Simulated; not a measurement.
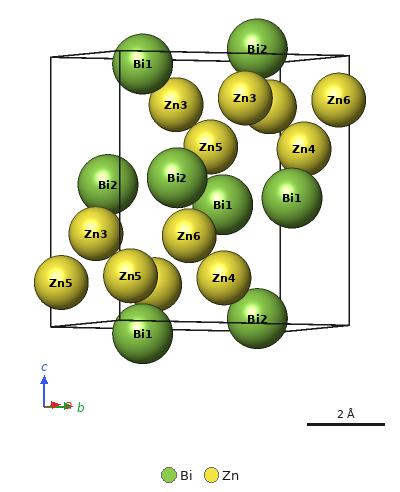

*The structure as given in the input (spheres-only view of the cell 2 times as large as that of the calculation, set on its symmetry axes, seen at an oblique angle; atoms are numbered from 1 in the order of the input). An atom can appear more than once, as a periodic image.*

## Run report: Zn2Bi, geometry relaxation (part 1 of 2)

System: Zn2Bi (6 atoms in the cell).
Method: DFT PBE, scalar-relativistic, plane waves, PAW, no spin polarisation.

The structure derives from a Materials Project entry. It belongs to a series of runs on one base structure; here: Gd -> Bi on all its sites, cell and atoms relaxed. Figures and captions count atoms from 1; the log counts them from 0 in places.

## What the program printed
```
Engine: dft, x86_64-unknown-linux-gnu
Pseudopotentials: kind: paw
Pseudopotential: Bi, paw, valence charge 15, recommended cutoff 420 eV (normal), Bi.paw
Pseudopotential: Zn, paw, valence charge 12, recommended cutoff 420 eV (normal), Zn.paw
Functional definition: PBE
  parameter kappa = 0.804
  parameter beta = 0.06672455060314922
  exchange = pbe_x(kappa = kappa, mu = beta*pi^2/3)
  correlation = pbe_c(beta = beta)
Crystal: 6 atoms, lattice volume = 97.781 Å³
Basis set: ecut = 420 eV, 1899 PW (Γ), exchange–correlation on 72×72×72 points (8 copies of the dense FFT grid, shifted against one another)
Bands: 47, of which v1, the nominal top of the filled ones, is band 39 counted from 1 (38 counted from 0)
Symmetry: 8 space group operations
Space group: Imma (ITA 74), of the structure as read, at distance tolerance 4.6e-5 Å
k-points: 46 of 216
Non-local potential: Bi, projectors of the file, l = 0: 2, l = 1: 2, l = 2: 2, l = 3: 2
Non-local potential: Zn, projectors of the file, l = 0: 2, l = 1: 2, l = 2: 3, l = 3: 1
PAW form: soft (Blöchl's): semilocal exchange-correlation on the pseudo side does not see the compensation charge
PAW one-centre angular grid: Bi, 590 points (default); XC on 64 Gauss nodes
PAW one-centre angular grid: Zn, 590 points (default); XC on 64 Gauss nodes
Initial density: superposition of atomic densities (neutral atoms: chi_scale 0, normalization atom), corrected by the library's trained network
Initial wavefunctions: pseudopotential atomic-orbital guess
Functional: x = pbe(κ = 0.804, μ = 0.2195149727645171), c = pbe(β = 0.06672455060314922)
SCF iter   1: F=—  HF=-38065.849026 eV  |F-HF|=—  |Δ(HF+E_count)|=         —  Δρ=2.56e-3  dr2=1.13e-2  ethr=1.77e-3  ⟨swp⟩=9.2  Hψ=10431  notcnv=0  defer=13
preconditioner: auto → Kerker (q_TF=auto, 2.627 Å⁻¹)  [metal: Δε(μ)=0.043 eV  Ē_g=15.000 eV  σ=0.100 eV  W_gap=0.24  n_scr=36 (ndim 8)  ℏωp=33.2 eV  f_vac=0.000  D(μ)=1.45/eV (n_scr^D=4)]
SCF iter   2: F=—  HF=-38065.845429 eV  |F-HF|=—  |Δ(HF+E_count)|=   3.60e-3  Δρ=1.35e-3  dr2=4.14e-3  ethr=1.45e-5  ⟨swp⟩=2.3  Hψ=4128  notcnv=0  defer=18
SCF iter   3: F=—  HF=-38065.845043 eV  |F-HF|=—  |Δ(HF+E_count)|=   3.86e-4  Δρ=9.88e-4  dr2=1.38e-3  ethr=5.31e-6  ⟨swp⟩=2.0  Hψ=3304  notcnv=0  defer=18
SCF iter   4: F=—  HF=-38065.844630 eV  |F-HF|=—  |Δ(HF+E_count)|=   4.13e-4  Δρ=2.93e-4  dr2=1.17e-4  ethr=1.77e-6  ⟨swp⟩=2.0  Hψ=3309  notcnv=0  defer=18
SCF iter   5: F=—  HF=-38065.844606 eV  |F-HF|=—  |Δ(HF+E_count)|=   2.39e-5  Δρ=1.19e-4  dr2=1.30e-5  ethr=1.50e-7  ⟨swp⟩=2.5  Hψ=3515  notcnv=0  defer=18
SCF iter   6: F=—  HF=-38065.844614 eV  |F-HF|=—  |Δ(HF+E_count)|=   7.76e-6  Δρ=3.03e-5  dr2=1.07e-6  ethr=1.67e-8  ⟨swp⟩=2.9  Hψ=3893  notcnv=0  defer=18
SCF iter   7: F=—  HF=-38065.844614 eV  |F-HF|=—  |Δ(HF+E_count)|=   1.49e-7  Δρ=1.05e-5  dr2=1.05e-7  ethr=1.37e-9  ⟨swp⟩=2.0  Hψ=3393  notcnv=0  defer=18
SCF iter   8: F=-38065.844614 eV  HF=-38065.844614 eV  |F-HF|=1.67e-10  |Δ(HF+E_count)|=   1.02e-8  Δρ=2.48e-6  dr2=4.61e-9  ethr=1.28e-10  ⟨swp⟩=9.0  Hψ=9106  notcnv=0
SCF 1 converged in 8 iterations: F = -38065.844614 eV  dr2 = 4.61e-9
  greatest PAW one-centre occupation: 0.988 electrons in one spin orbital (limit 2), on the Bi atom at site 1 (counted from 0), in its partial waves of l = 2
relax step   1: F+E_penalty+E_count = -38065.84461364 eV  Δ(F+E_penalty+E_count) = +0.000e0 eV  max|allowed force component| = 7.174e-1 eV/Å  Δτ_max = 0.0000 Å  P = +32.315 GPa  Ω = 97.781 Å³  (8 SCF iters, dr2 threshold 1.00e-7 eV, accepted)
Crystal: 6 atoms, lattice volume = 110.043 Å³
Basis set: ecut = 420 eV, 2145 PW (Γ), exchange–correlation on 72×72×72 points (8 copies of the dense FFT grid, shifted against one another)
Initial density: handed on by an earlier stage of this run
Initial wavefunctions: those handed on with the density
iter 1 solved again at ethr=7.64e-5 eV; its pass at ethr=3.10e-3 eV (dr2=5.96e-2 eV) is discarded
SCF iter   1: F=—  HF=-38067.597755 eV  |F-HF|=—  |Δ(HF+E_count)|=         —  Δρ=9.02e-3  dr2=5.53e-2  ethr=7.64e-5  ⟨swp⟩=1.5  Hψ=13142  notcnv=0
preconditioner: auto → Kerker (q_TF=auto, 2.576 Å⁻¹)  [metal: Δε(μ)=0.047 eV  Ē_g=14.457 eV  σ=0.100 eV  W_gap=0.26  n_scr=36 (ndim 8)  ℏωp=31.3 eV  f_vac=0.000  D(μ)=1.45/eV (n_scr^D=4)]
SCF iter   2: F=—  HF=-38067.584370 eV  |F-HF|=—  |Δ(HF+E_count)|=   1.34e-2  Δρ=2.36e-3  dr2=7.30e-3  ethr=7.08e-5  ⟨swp⟩=2.0  Hψ=3199  notcnv=0
SCF iter   3: F=—  HF=-38067.580491 eV  |F-HF|=—  |Δ(HF+E_count)|=   3.88e-3  Δρ=2.22e-3  dr2=4.80e-3  ethr=9.36e-6  ⟨swp⟩=2.0  Hψ=3226  notcnv=0
SCF iter   4: F=—  HF=-38067.579001 eV  |F-HF|=—  |Δ(HF+E_count)|=   1.49e-3  Δρ=6.59e-4  dr2=4.12e-4  ethr=6.15e-6  ⟨swp⟩=2.0  Hψ=3068  notcnv=0
SCF iter   5: F=—  HF=-38067.579085 eV  |F-HF|=—  |Δ(HF+E_count)|=   8.34e-5  Δρ=9.96e-5  dr2=2.57e-5  ethr=5.29e-7  ⟨swp⟩=2.0  Hψ=3649  notcnv=0
SCF iter   6: F=—  HF=-38067.579085 eV  |F-HF|=—  |Δ(HF+E_count)|=   7.76e-7  Δρ=3.13e-5  dr2=1.90e-6  ethr=3.29e-8  ⟨swp⟩=2.0  Hψ=3844  notcnv=0
SCF iter   7: F=-38067.579085 eV  HF=-38067.579085 eV  |F-HF|=1.82e-7  |Δ(HF+E_count)|=   1.87e-7  Δρ=1.18e-5  dr2=3.70e-7  ethr=7.69e-10  ⟨swp⟩=8.7  Hψ=11707  notcnv=0
SCF 2 converged in 7 iterations: F = -38067.579085 eV  dr2 = 3.70e-7
relax step   2: F+E_penalty+E_count = -38067.57908495 eV  Δ(F+E_penalty+E_count) = -1.734e0 eV  max|allowed force component| = 2.126e-1 eV/Å  Δτ_max = 0.0315 Å  P = +14.111 GPa  Ω = 110.043 Å³  energy of the carried Pulay correction = -8.525e-3 eV  (7 SCF iters, dr2 threshold 6.00e-7 eV, accepted)
Crystal: 6 atoms, lattice volume = 121.896 Å³
Basis set: ecut = 420 eV, 2427 PW (Γ), exchange–correlation on 72×72×72 points (8 copies of the dense FFT grid, shifted against one another)
iter 1 solved again at ethr=3.79e-5 eV; its pass at ethr=3.10e-3 eV (dr2=2.96e-2 eV) is discarded
SCF iter   1: F=—  HF=-38068.240947 eV  |F-HF|=—  |Δ(HF+E_count)|=         —  Δρ=6.33e-3  dr2=3.04e-2  ethr=3.79e-5  ⟨swp⟩=2.2  Hψ=13766  notcnv=0
preconditioner: auto → Kerker (q_TF=auto, 2.533 Å⁻¹)  [metal: Δε(μ)=0.080 eV  Ē_g=13.970 eV  σ=0.100 eV  W_gap=0.39  n_scr=36 (ndim 8)  ℏωp=29.7 eV  f_vac=0.000  D(μ)=1.23/eV (n_scr^D=4)]
SCF iter   2: F=—  HF=-38068.234592 eV  |F-HF|=—  |Δ(HF+E_count)|=   6.36e-3  Δρ=1.88e-3  dr2=5.09e-3  ethr=3.79e-5  ⟨swp⟩=2.0  Hψ=3107  notcnv=0
SCF iter   3: F=—  HF=-38068.232459 eV  |F-HF|=—  |Δ(HF+E_count)|=   2.13e-3  Δρ=1.69e-3  dr2=2.87e-3  ethr=6.53e-6  ⟨swp⟩=2.0  Hψ=3261  notcnv=0
SCF iter   4: F=—  HF=-38068.231603 eV  |F-HF|=—  |Δ(HF+E_count)|=   8.56e-4  Δρ=4.68e-4  dr2=2.27e-4  ethr=3.68e-6  ⟨swp⟩=2.0  Hψ=3136  notcnv=0
SCF iter   5: F=—  HF=-38068.231683 eV  |F-HF|=—  |Δ(HF+E_count)|=   8.01e-5  Δρ=8.56e-5  dr2=1.69e-5  ethr=2.91e-7  ⟨swp⟩=2.9  Hψ=3647  notcnv=0
SCF iter   6: F=—  HF=-38068.231684 eV  |F-HF|=—  |Δ(HF+E_count)|=   7.64e-7  Δρ=2.67e-5  dr2=1.39e-6  ethr=2.17e-8  ⟨swp⟩=2.0  Hψ=3959  notcnv=0
SCF iter   7: F=-38068.231684 eV  HF=-38068.231684 eV  |F-HF|=1.55e-7  |Δ(HF+E_count)|=   1.21e-7  Δρ=1.10e-5  dr2=3.47e-7  ethr=7.69e-10  ⟨swp⟩=7.2  Hψ=10721  notcnv=0
SCF 3 converged in 7 iterations: F = -38068.231684 eV  dr2 = 3.47e-7
relax step   3: F+E_penalty+E_count = -38068.23168383 eV  Δ(F+E_penalty+E_count) = -6.526e-1 eV  max|allowed force component| = 8.768e-2 eV/Å  Δτ_max = 0.0256 Å  P = +3.974 GPa  Ω = 121.896 Å³  energy of the carried Pulay correction = -1.587e-2 eV  (7 SCF iters, dr2 threshold 6.00e-7 eV, accepted)
Crystal: 6 atoms, lattice volume = 127.352 Å³
Basis set: ecut = 420 eV, 2499 PW (Γ), exchange–correlation on 72×72×72 points (8 copies of the dense FFT grid, shifted against one another)
iter 1 solved again at ethr=3.40e-6 eV; its pass at ethr=3.10e-3 eV (dr2=2.66e-3 eV) is discarded
SCF iter   1: F=—  HF=-38068.317452 eV  |F-HF|=—  |Δ(HF+E_count)|=         —  Δρ=2.36e-3  dr2=4.67e-3  ethr=3.40e-6  ⟨swp⟩=3.2  Hψ=14218  notcnv=0
eigensolver tolerance schedule calibrated: the retry pair's looser diagonalisation under-reported the residual by θ = 0.43 (0.15/decade); ethr = c·dr2/N_el runs at the constant in force after the calibration composes with the one it found (an armed cap, an earlier calibration), c = 4.7e-2
preconditioner: auto → Kerker (q_TF=auto, 2.514 Å⁻¹)  [metal: Δε(μ)=0.015 eV  Ē_g=13.752 eV  σ=0.100 eV  W_gap=0.08  n_scr=36 (ndim 8)  ℏωp=29.1 eV  f_vac=0.000  D(μ)=1.10/eV (n_scr^D=4)]
SCF iter   2: F=—  HF=-38068.316736 eV  |F-HF|=—  |Δ(HF+E_count)|=   7.16e-4  Δρ=9.33e-4  dr2=1.14e-3  ethr=2.82e-6  ⟨swp⟩=2.0  Hψ=3122  notcnv=0
SCF iter   3: F=—  HF=-38068.316468 eV  |F-HF|=—  |Δ(HF+E_count)|=   2.68e-4  Δρ=7.32e-4  dr2=4.77e-4  ethr=6.91e-7  ⟨swp⟩=2.2  Hψ=3667  notcnv=0
SCF iter   4: F=—  HF=-38068.316315 eV  |F-HF|=—  |Δ(HF+E_count)|=   1.53e-4  Δρ=1.96e-4  dr2=3.74e-5  ethr=2.89e-7  ⟨swp⟩=3.0  Hψ=4828  notcnv=0
SCF iter   5: F=—  HF=-38068.316325 eV  |F-HF|=—  |Δ(HF+E_count)|=   9.87e-6  Δρ=3.84e-5  dr2=3.33e-6  ethr=2.26e-8  ⟨swp⟩=2.0  Hψ=3423  notcnv=0
SCF iter   6: F=-38068.316324 eV  HF=-38068.316324 eV  |F-HF|=9.92e-9  |Δ(HF+E_count)|=   1.97e-7  Δρ=1.03e-5  dr2=1.62e-7  ethr=3.63e-10  ⟨swp⟩=7.8  Hψ=11472  notcnv=0
SCF 4 converged in 6 iterations: F = -38068.316324 eV  dr2 = 1.62e-7
relax step   4: F+E_penalty+E_count = -38068.31632448 eV  Δ(F+E_penalty+E_count) = -8.464e-2 eV  max|allowed force component| = 6.311e-2 eV/Å  Δτ_max = 0.0239 Å  P = +0.673 GPa  Ω = 127.352 Å³  energy of the carried Pulay correction = -1.899e-2 eV  (6 SCF iters, dr2 threshold 6.00e-7 eV, accepted)
Crystal: 6 atoms, lattice volume = 128.042 Å³
Basis set: ecut = 420 eV, 2515 PW (Γ), exchange–correlation on 72×72×72 points (8 copies of the dense FFT grid, shifted against one another)
iter 1 solved again at ethr=3.87e-6 eV; its pass at ethr=3.10e-3 eV (dr2=3.02e-3 eV) is discarded
SCF iter   1: F=—  HF=-38068.324273 eV  |F-HF|=—  |Δ(HF+E_count)|=         —  Δρ=1.47e-3  dr2=3.12e-3  ethr=3.87e-6  ⟨swp⟩=2.2  Hψ=12300  notcnv=0
preconditioner: auto → Kerker (q_TF=auto, 2.512 Å⁻¹)  [metal: Δε(μ)=0.091 eV  Ē_g=13.720 eV  σ=0.100 eV  W_gap=0.48  n_scr=36 (ndim 8)  ℏωp=29.0 eV  f_vac=0.000  D(μ)=0.83/eV (n_scr^D=0)]
SCF iter   2: F=—  HF=-38068.323980 eV  |F-HF|=—  |Δ(HF+E_count)|=   2.93e-4  Δρ=8.77e-4  dr2=1.50e-3  ethr=3.87e-6  ⟨swp⟩=1.0  Hψ=2162  notcnv=0
SCF iter   3: F=—  HF=-38068.323861 eV  |F-HF|=—  |Δ(HF+E_count)|=   1.19e-4  Δρ=2.48e-4  dr2=5.62e-5  ethr=1.92e-6  ⟨swp⟩=2.3  Hψ=3342  notcnv=0
SCF iter   4: F=—  HF=-38068.323864 eV  |F-HF|=—  |Δ(HF+E_count)|=   2.85e-6  Δρ=9.78e-5  dr2=2.71e-5  ethr=7.21e-8  ⟨swp⟩=2.0  Hψ=3952  notcnv=0
SCF iter   5: F=—  HF=-38068.323859 eV  |F-HF|=—  |Δ(HF+E_count)|=   5.19e-6  Δρ=4.19e-5  dr2=3.18e-6  ethr=3.47e-8  ⟨swp⟩=2.8  Hψ=3846  notcnv=0
SCF iter   6: F=—  HF=-38068.323859 eV  |F-HF|=—  |Δ(HF+E_count)|=   3.57e-7  Δρ=2.67e-5  dr2=9.83e-7  ethr=7.69e-10  ⟨swp⟩=7.4  Hψ=11155  notcnv=0
SCF iter   7: F=-38068.323858 eV  HF=-38068.323858 eV  |F-HF|=3.18e-8  |Δ(HF+E_count)|=   3.13e-7  Δρ=6.24e-6  dr2=7.69e-8  ethr=7.69e-10  ⟨swp⟩=5.1  Hψ=8789  notcnv=0
SCF 5 converged in 7 iterations: F = -38068.323858 eV  dr2 = 7.69e-8
relax step   5: F+E_penalty+E_count = -38068.32385838 eV  Δ(F+E_penalty+E_count) = -7.534e-3 eV  max|allowed force component| = 2.303e-2 eV/Å  Δτ_max = 0.0425 Å  P = +0.345 GPa  Ω = 128.042 Å³  energy of the carried Pulay correction = -1.938e-2 eV  (7 SCF iters, dr2 threshold 6.00e-7 eV, accepted)
Crystal: 6 atoms, lattice volume = 128.844 Å³
Basis set: ecut = 420 eV, 2535 PW (Γ), exchange–correlation on 72×72×72 points (8 copies of the dense FFT grid, shifted against one another)
iter 1 solved again at ethr=5.33e-7 eV; its pass at ethr=3.10e-3 eV (dr2=4.15e-4 eV) is discarded
SCF iter   1: F=—  HF=-38068.324589 eV  |F-HF|=—  |Δ(HF+E_count)|=         —  Δρ=5.50e-4  dr2=3.96e-4  ethr=5.33e-7  ⟨swp⟩=3.3  Hψ=13591  notcnv=0
preconditioner: auto → Kerker (q_TF=auto, 2.509 Å⁻¹)  [metal: Δε(μ)=0.044 eV  Ē_g=13.698 eV  σ=0.100 eV  W_gap=0.24  n_scr=36 (ndim 8)  ℏωp=28.9 eV  f_vac=0.000  D(μ)=0.90/eV (n_scr^D=0)]
SCF iter   2: F=—  HF=-38068.324552 eV  |F-HF|=—  |Δ(HF+E_count)|=   3.70e-5  Δρ=2.94e-4  dr2=1.50e-4  ethr=5.07e-7  ⟨swp⟩=1.0  Hψ=2218  notcnv=0
SCF iter   3: F=—  HF=-38068.324543 eV  |F-HF|=—  |Δ(HF+E_count)|=   8.21e-6  Δρ=2.10e-4  dr2=3.82e-5  ethr=1.92e-7  ⟨swp⟩=2.0  Hψ=3408  notcnv=0
SCF iter   4: F=—  HF=-38068.324520 eV  |F-HF|=—  |Δ(HF+E_count)|=   2.35e-5  Δρ=5.37e-5  dr2=3.42e-6  ethr=4.89e-8  ⟨swp⟩=3.0  Hψ=4926  notcnv=0
SCF iter   5: F=—  HF=-38068.324521 eV  |F-HF|=—  |Δ(HF+E_count)|=   6.77e-7  Δρ=3.17e-5  dr2=1.55e-6  ethr=4.38e-9  ⟨swp⟩=2.0  Hψ=3823  notcnv=0
SCF iter   6: F=-38068.324520 eV  HF=-38068.324520 eV  |F-HF|=4.10e-9  |Δ(HF+E_count)|=   5.60e-7  Δρ=5.86e-6  dr2=7.22e-8  ethr=7.69e-10  ⟨swp⟩=4.3  Hψ=10738  notcnv=0
SCF 6 converged in 6 iterations: F = -38068.324520 eV  dr2 = 7.22e-8
relax step   6: F+E_penalty+E_count = -38068.32452014 eV  Δ(F+E_penalty+E_count) = -6.618e-4 eV  max|allowed force component| = 5.267e-3 eV/Å  Δτ_max = 0.0081 Å  P = -0.059 GPa  Ω = 128.844 Å³  energy of the carried Pulay correction = -1.982e-2 eV  (6 SCF iters, dr2 threshold 6.00e-7 eV, accepted)
Basis set: ecut = 420 eV, 2535 PW (Γ), exchange–correlation on 80×80×80 points (8 copies of the dense FFT grid, shifted against one another)
Initial wavefunctions: pseudopotential atomic-orbital guess (no wavefunctions were taken with the density)
iter 1 solved again at ethr=5.20e-7 eV; its pass at ethr=3.10e-3 eV (dr2=4.06e-4 eV) is discarded
SCF iter   1: F=—  HF=-38068.320021 eV  |F-HF|=—  |Δ(HF+E_count)|=         —  Δρ=2.92e-3  dr2=3.28e-4  ethr=5.20e-7  ⟨swp⟩=2.8  Hψ=14459  notcnv=0
preconditioner: auto → Kerker (q_TF=auto, 2.509 Å⁻¹)  [metal: Δε(μ)=0.043 eV  Ē_g=13.694 eV  σ=0.100 eV  W_gap=0.24  n_scr=36 (ndim 8)  ℏωp=28.9 eV  f_vac=0.000  D(μ)=0.90/eV (n_scr^D=0)]
SCF iter   2: F=—  HF=-38068.354286 eV  |F-HF|=—  |Δ(HF+E_count)|=   3.43e-2  Δρ=1.55e-3  dr2=2.11e-4  ethr=4.21e-7  ⟨swp⟩=2.0  Hψ=3498  notcnv=0
SCF iter   3: F=—  HF=-38068.362973 eV  |F-HF|=—  |Δ(HF+E_count)|=   8.69e-3  Δρ=7.38e-4  dr2=2.30e-5  ethr=2.70e-7  ⟨swp⟩=2.0  Hψ=3332  notcnv=0
SCF iter   4: F=—  HF=-38068.365786 eV  |F-HF|=—  |Δ(HF+E_count)|=   2.81e-3  Δρ=5.23e-5  dr2=1.27e-6  ethr=2.95e-8  ⟨swp⟩=2.0  Hψ=3496  notcnv=0
SCF iter   5: F=—  HF=-38068.365778 eV  |F-HF|=—  |Δ(HF+E_count)|=   8.14e-6  Δρ=1.17e-5  dr2=1.76e-7  ethr=1.63e-9  ⟨swp⟩=2.0  Hψ=3109  notcnv=0
SCF iter   6: F=—  HF=-38068.365778 eV  |F-HF|=—  |Δ(HF+E_count)|=   1.14e-8  Δρ=7.61e-6  dr2=4.75e-8  ethr=2.25e-10  ⟨swp⟩=2.1  Hψ=3213  notcnv=0
SCF iter   7: F=—  HF=-38068.365778 eV  |F-HF|=—  |Δ(HF+E_count)|=   1.37e-7  Δρ=2.10e-6  dr2=1.28e-8  ethr=6.09e-11  ⟨swp⟩=2.3  Hψ=3503  notcnv=0
SCF iter   8: F=-38068.365778 eV  HF=-38068.365778 eV  |F-HF|=1.02e-9  |Δ(HF+E_count)|=  6.77e-10  Δρ=9.70e-7  dr2=3.01e-9  ethr=7.69e-12  ⟨swp⟩=4.0  Hψ=7398  notcnv=0
SCF 7 converged in 8 iterations: F = -38068.365778 eV  dr2 = 3.01e-9
relax step   7: F+E_penalty+E_count = -38068.36577839 eV  Δ(F+E_penalty+E_count) = -4.126e-2 eV  max|allowed force component| = 9.807e-3 eV/Å  Δτ_max = 0.0000 Å  P = +0.466 GPa  Ω = 128.844 Å³  stress off target by 8.56e-1 GPa  SCF on the basis re-selected at this cell (its energy is not comparable with the rows above)  (8 SCF iters)
basis re-selected at this cell: Δ(F+E_penalty+E_count) = -4.126e-2 eV, ΔP = +0.525 GPa vs the last step (what re-selecting the basis moved, of the pressure what is left beyond the Pulay correction that the steps carried, after the strain that the cell walked since its last selection, with what the two solves' SCF thresholds leave and, on support functions, any second-order correction that the steps lacked; it is no measure of the basis error at this ecutwfc). The dense FFT grid was sized anew with the basis: this SCF ran on 40×40×40 points, the steps before it on 36×36×36, so part of this shift can come from that change (see relax.cell in the input reference). This SCF's stress stands 8.56e-1 GPa from its target on what of the cell is left free (relax.cell.stress_tol is 5.00e-1 GPa) and its largest allowed force component is 9.81e-3 eV/Å (relax.f_tol is 5.00e-2 eV/Å): not within both, so this SCF does not close the relaxation
Crystal: 6 atoms, lattice volume = 129.890 Å³
Basis set: ecut = 420 eV, 2563 PW (Γ), exchange–correlation on 80×80×80 points (8 copies of the dense FFT grid, shifted against one another)
iter 1 solved again at ethr=7.72e-7 eV; its pass at ethr=3.10e-3 eV (dr2=6.02e-4 eV) is discarded
SCF iter   1: F=—  HF=-38068.369977 eV  |F-HF|=—  |Δ(HF+E_count)|=         —  Δρ=5.02e-4  dr2=6.01e-4  ethr=7.72e-7  ⟨swp⟩=2.1  Hψ=11660  notcnv=0
preconditioner: auto → Kerker (q_TF=auto, 2.506 Å⁻¹)  [metal: Δε(μ)=0.037 eV  Ē_g=13.666 eV  σ=0.100 eV  W_gap=0.20  n_scr=36 (ndim 8)  ℏωp=28.8 eV  f_vac=0.000  D(μ)=1.03/eV (n_scr^D=4)]
SCF iter   2: F=—  HF=-38068.369880 eV  |F-HF|=—  |Δ(HF+E_count)|=   9.66e-5  Δρ=2.95e-4  dr2=2.48e-4  ethr=7.71e-7  ⟨swp⟩=1.0  Hψ=2162  notcnv=0
SCF iter   3: F=—  HF=-38068.369855 eV  |F-HF|=—  |Δ(HF+E_count)|=   2.51e-5  Δρ=1.47e-4  dr2=1.88e-5  ethr=3.18e-7  ⟨swp⟩=2.0  Hψ=3952  notcnv=0
SCF iter   4: F=—  HF=-38068.369844 eV  |F-HF|=—  |Δ(HF+E_count)|=   1.13e-5  Δρ=6.69e-5  dr2=4.93e-6  ethr=2.41e-8  ⟨swp⟩=2.0  Hψ=3387  notcnv=0
SCF iter   5: F=-38068.369843 eV  HF=-38068.369843 eV  |F-HF|=2.57e-7  |Δ(HF+E_count)|=   1.07e-6  Δρ=1.40e-5  dr2=5.27e-7  ethr=7.69e-10  ⟨swp⟩=4.0  Hψ=10262  notcnv=0
SCF 8 converged in 5 iterations: F = -38068.369843 eV  dr2 = 5.27e-7
relax step   8: F+E_penalty+E_count = -38068.36984264 eV  Δ(F+E_penalty+E_count) = -4.064e-3 eV  max|allowed force component| = 4.352e-3 eV/Å  Δτ_max = 0.0104 Å  P = +0.074 GPa  Ω = 129.890 Å³  energy of the carried Pulay correction = -3.984e-4 eV  (5 SCF iters, dr2 threshold 6.00e-7 eV, accepted)
iter 1 solved again at ethr=5.82e-8 eV; its pass at ethr=3.10e-3 eV (dr2=4.54e-5 eV) is discarded
SCF iter   1: F=—  HF=-38068.369873 eV  |F-HF|=—  |Δ(HF+E_count)|=         —  Δρ=2.12e-4  dr2=1.68e-6  ethr=5.82e-8  ⟨swp⟩=3.2  Hψ=16251  notcnv=0
preconditioner: auto → Kerker (q_TF=auto, 2.506 Å⁻¹)  [metal: Δε(μ)=0.033 eV  Ē_g=13.664 eV  σ=0.100 eV  W_gap=0.18  n_scr=36 (ndim 8)  ℏωp=28.8 eV  f_vac=0.000  D(μ)=1.02/eV (n_scr^D=4)]
SCF iter   2: F=—  HF=-38068.370151 eV  |F-HF|=—  |Δ(HF+E_count)|=   2.78e-4  Δρ=1.09e-4  dr2=7.78e-7  ethr=2.16e-9  ⟨swp⟩=2.0  Hψ=3274  notcnv=0
SCF iter   3: F=—  HF=-38068.370240 eV  |F-HF|=—  |Δ(HF+E_count)|=   8.93e-5  Δρ=3.18e-5  dr2=1.63e-7  ethr=9.98e-10  ⟨swp⟩=2.0  Hψ=3114  notcnv=0
SCF iter   4: F=—  HF=-38068.370248 eV  |F-HF|=—  |Δ(HF+E_count)|=   7.70e-6  Δρ=6.29e-6  dr2=3.29e-8  ethr=2.09e-10  ⟨swp⟩=2.0  Hψ=3388  notcnv=0
SCF iter   5: F=-38068.370248 eV  HF=-38068.370248 eV  |F-HF|=3.65e-9  |Δ(HF+E_count)|=   2.52e-7  Δρ=1.60e-6  dr2=3.54e-9  ethr=7.69e-12  ⟨swp⟩=3.5  Hψ=9646  notcnv=0
SCF 9 converged in 5 iterations: F = -38068.370248 eV  dr2 = 3.54e-9
relax step   9: F+E_penalty+E_count = -38068.37024790 eV  Δ(F+E_penalty+E_count) = -4.053e-4 eV  max|allowed force component| = 4.275e-3 eV/Å  Δτ_max = 0.0000 Å  P = +0.071 GPa  Ω = 129.890 Å³  stress off target by 3.19e-1 GPa  SCF on the basis re-selected at this cell (its energy is not comparable with the rows above)  (5 SCF iters)
```

Cost: the PBE cell relaxation behind this (6 atoms in its input) took 13 s (wall time) on 8 threads of Intel Xeon 6975P-C (Granite Rapids), with a peak memory of 0.82 GiB. Launch command: `dft run input.yaml --threads 8 --pin off --max-ram 14336MiB --backend cpu --events-out ev --progress --plain --runs-dir out`. The host was shared with other jobs. The program was a development build.
